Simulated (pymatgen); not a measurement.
# Which form of Co₂Ge?

Co₂Ge is shown here in two structures: hexagonal P6₃/mmc with a = 4.005 Å and c = 5.015 Å, and orthorhombic Pnma with a = 4.988 Å, b = 3.816 Å and c = 7.144 Å; both cells were computed by DFT. Both patterns are computed, not measured: kinematic X-ray intensities for Fe Kα radiation (1.9373 Å) from 5° to 70°, with the atoms at rest and neutral spherical atoms. Lines under 1 % of the strongest are left out.

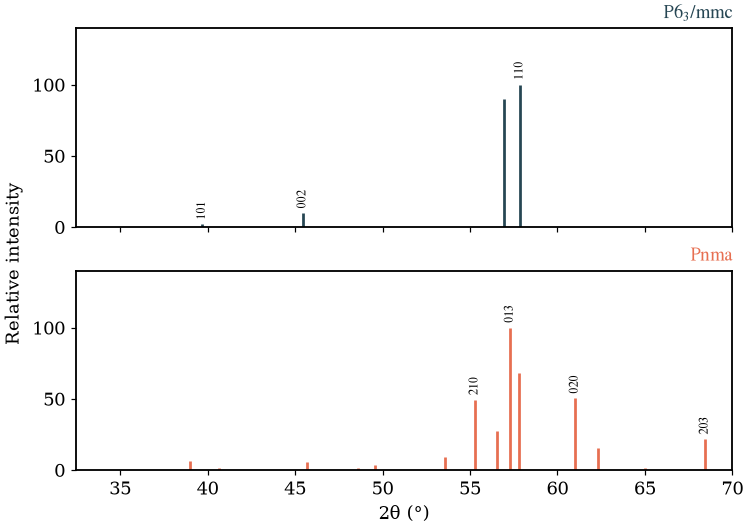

A line at 61.02° (50 %) points to Pnma: P6₃/mmc has none within 0.6° of it. The P6₃/mmc form takes 11.6 Å³ an atom, the Pnma form 11.3 Å³. The simulation doesn't tell which of the two is stable.

Measured cost of the runs behind these results (pymatgen, X-ray powder pattern, Co2Ge): 2 runs, 1.4 s each, on 1 thread of Arm Neoverse V1, shared host.
